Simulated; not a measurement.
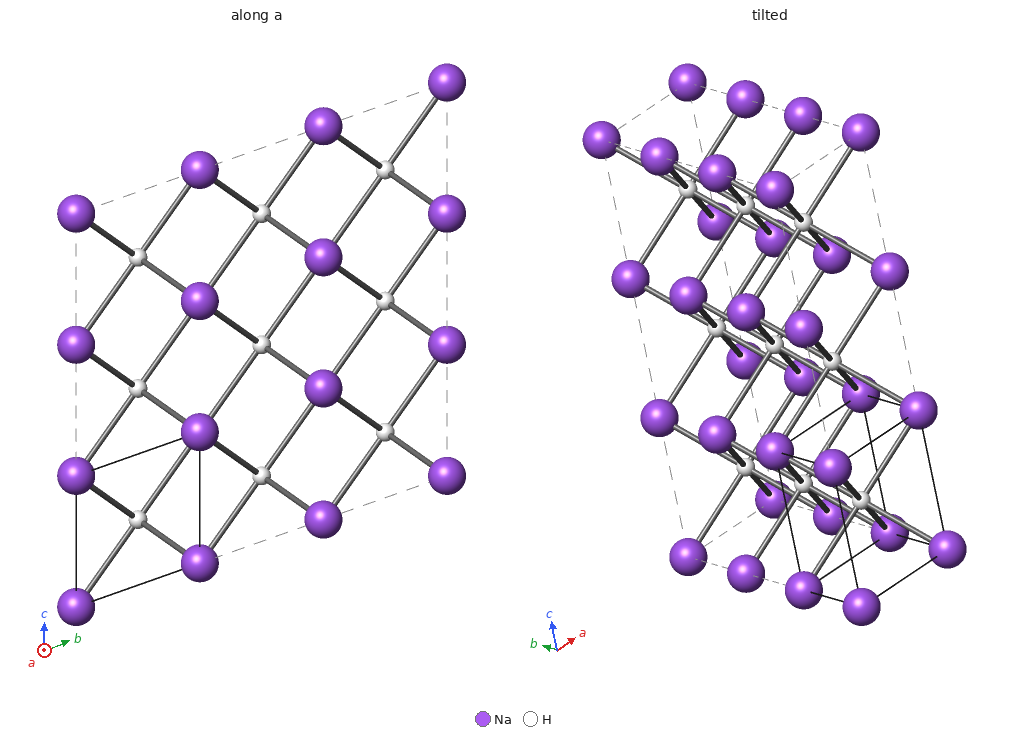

Figure: ball-and-stick view along the a axis and slightly off an axis. Shown are 1×3×3 repeats of the simulation cell, one of them outlined in solid lines.

The run was set up as follows:
```yaml
crystal:
  lattice:
    - [0.0, 2.3975126521, 2.3975126521]
    - [2.3975126521, 0.0, 2.3975126521]
    - [2.3975126521, 2.3975126521, 0.0]
  atoms:
    - { symbol: Na, position: [0.0, 0.0, 0.0] }
    - { symbol: H, position: [0.5, 0.5, 0.5] }
kpoints:
  mp_grid: { grid: [8, 8, 8] }
hamiltonian:
  xc: r2scan
scf:
  occupations: { method: fixed }
dielectric: {}
```
Run as:
```sh
dft run input.yaml --threads 2 --pin off --max-ram 29491MiB --backend cpu --events-out ev --progress --plain --runs-dir out
```

The calculation used DFT, r2SCAN, plane waves, PAW, with 500 eV cutoff, an 8×8×8 grid in reciprocal space, no spin polarisation.

Question: What does the calculation say: metal or gapped?

Answer: An insulator at this level, with a gap of 4.40 eV, indirect; the smallest direct gap is 5.26 eV.

Question: Estimate ε∞.

Answer: ε∞ averages 2.9.

It goes back to a structure listed in the Materials Project. Earlier steps of the study may have refined or changed the cell and positions. It was the input of a calculation with the program.

Time and hardware: the run behind this (2 atoms in its input) took 5.3 s of wall time on 2 threads of AMD EPYC 7R13 (Zen 3), with a peak memory of 0.5 GiB. The host was shared, and the program was a development build.
